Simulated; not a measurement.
**Run report: C2H4IN, single-point calculation**

C2H4IN, computed with RKS PBE0-D4/def2-TZVPPD.

The geometry is a complex of two molecules. The geometry comes from this level: PBE0-D4/def2-TZVP.

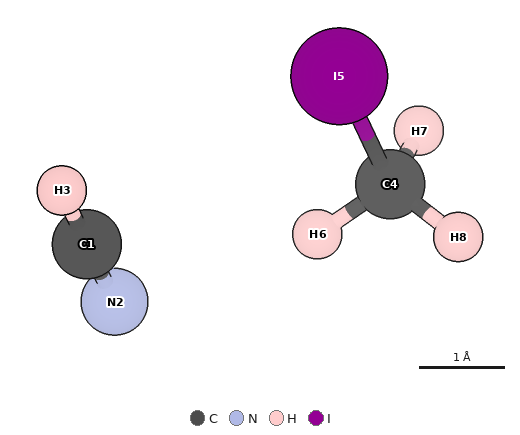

**Figure 1.** The input geometry (ball-and-stick view, seen at a tilt; atoms are numbered from 1 in the order of the input).

## The input
```yaml
crystal:
  periodic: [false, false, false]
  atoms:
    - {symbol: C, position_ang: [-0.082450, -0.049620, -2.294870]}
    - {symbol: N, position_ang: [-0.964002, 0.615376, -1.988235]}
    - {symbol: H, position_ang: [0.741669, -0.670795, -2.572703]}
    - {symbol: C, position_ang: [-0.116789, 0.157059, 1.431380]}
    - {symbol: I, position_ang: [1.514923, -1.092813, 0.871067]}
    - {symbol: H, position_ang: [-0.614535, 0.471695, 0.518607]}
    - {symbol: H, position_ang: [-0.774201, -0.433445, 2.061726]}
    - {symbol: H, position_ang: [0.295385, 1.002543, 1.973128]}
basis:
  gaussian: {orbitals: "def2-TZVPPD.json"}
hamiltonian: {xc: pbe0, dispersion: d4}
output: {orbitals: {seedname: orbitals}}
```

Hardware: 4 threads of Intel Xeon, 31 GiB of memory available, shared host.

Run as:
```bash
dft run in.yaml --threads 4 --pin off --events-out ev --progress --plain --max-ram 9574MiB
```

## What the program printed
```
Functional definition: PBE0
  name "PBE0"
  cite "Adamo & Barone, J. Chem. Phys. 110, 6158 (1999) doi:10.1063/1.478522"
  cite "Perdew, Burke & Ernzerhof, Phys. Rev. Lett. 77, 3865 (1996) doi:10.1103/PhysRevLett.77.3865"
  parent pbe
  parameter a = 0.25
  parameter kappa = 0.804
  parameter beta = 0.06672455060314922
  exchange = (1 - a)*pbe_x(kappa = kappa, mu = beta*pi^2/3) + a*exact_x
  correlation = pbe_c(beta = beta)
1222 factors; their error is unknown
mean field evaluation 1: about -11718.8362 eV, gradient 5.9e1 eV
mean field evaluation 2: about -11708.3791 eV, gradient 8.6e1 eV
mean field evaluation 4: about -11726.2754 eV, gradient 7.5e0 eV
mean field evaluation 8: about -11726.6222 eV, gradient 8.3e-1 eV
mean field evaluation 16: about -11726.6229 eV, gradient 2.9e-5 eV
mean field -11726.62288264 eV, -430.9454423465 hartree, gradient 2.9e-5 eV, S^2 0.000000; 0 other end points of the search recorded, 0 dependent functions left out
reference -11726.62291948 eV, -430.9454437003 hartree; 24, 24 occupied and 214, 214 virtual orbitals, 1222 factors
Total energy: -11726.74223910 eV, -430.9498286155 hartree
```

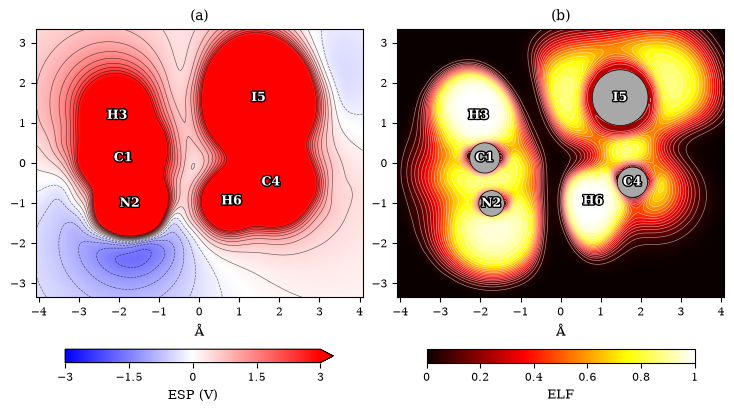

**Figure 2.** (a) electrostatic potential; (b) ELF on the plane of atoms I5, C4 and H6. Grey discs, where drawn, cover atomic cores. The section cuts through C, N, H and I sites. C–N (1.15 Å): the ELF peaks at about 0.85 between the atoms; a double or triple bond. C–I (2.13 Å): the ELF peaks at about 0.85 between the atoms, which marks localised, shared-pair bonding.

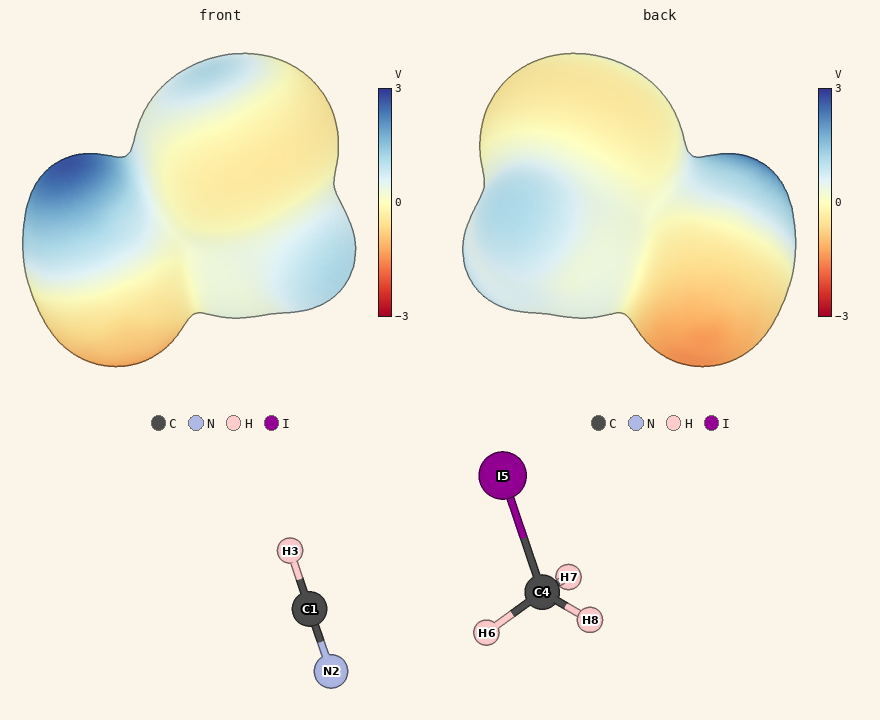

**Figure 3.** The electrostatic potential painted on the density surface at 0.002 e/bohr³, seen at a tilt and from behind; the colour scale runs from red (negative) to blue (positive). The bare structure is drawn below in the same view.

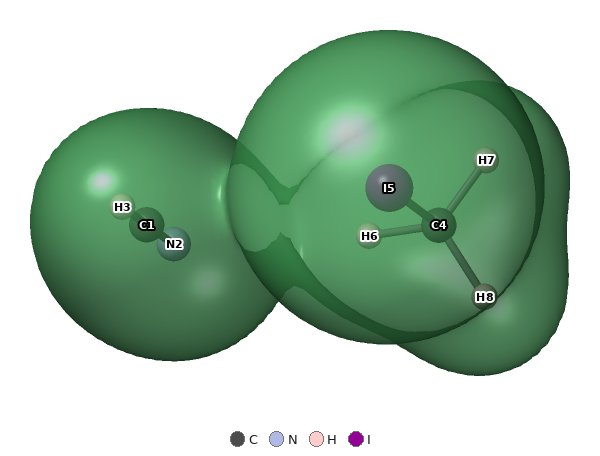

**Figure 4.** Isosurface of the electron density at 0.03 e/Å³ (green), seen from the side. At this value the surface is in one piece. On the grid the lowest density along these lines, outside the cores, is 0.05 e/Å³ (N···H, 2.54 Å), 3.3 e/Å³ (C–N, 1.15 Å), 0.82 e/Å³ (C–I, 2.13 Å) and 2 e/Å³ (C–H, 1.07 Å).

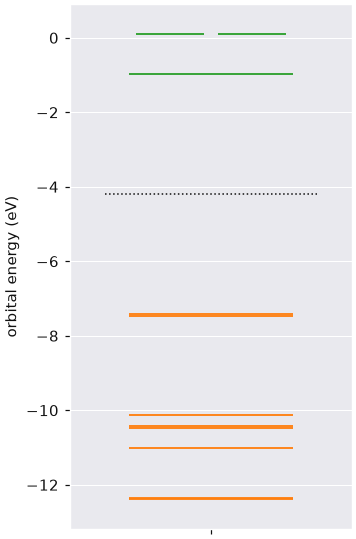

**Figure 5.** Orbital energies near the frontier; the dotted line parts filled from empty levels, and levels within 0.02 eV of each other stand side by side. Highest filled −7.43 eV, lowest empty −0.98 eV, 6.45 eV apart.

## Summary

- outcome: converged
- total energy: −11726.7422 eV
- mean-field energy: −11726.6229 eV
- dispersion energy: −0.1193 eV
- SCF solution under orbital rotations: stable
- HOMO: −7.43 eV
- LUMO: −0.98 eV
- wall time: 1.4 s (CPU time 4.6 s)
- peak memory: 0.52 GiB
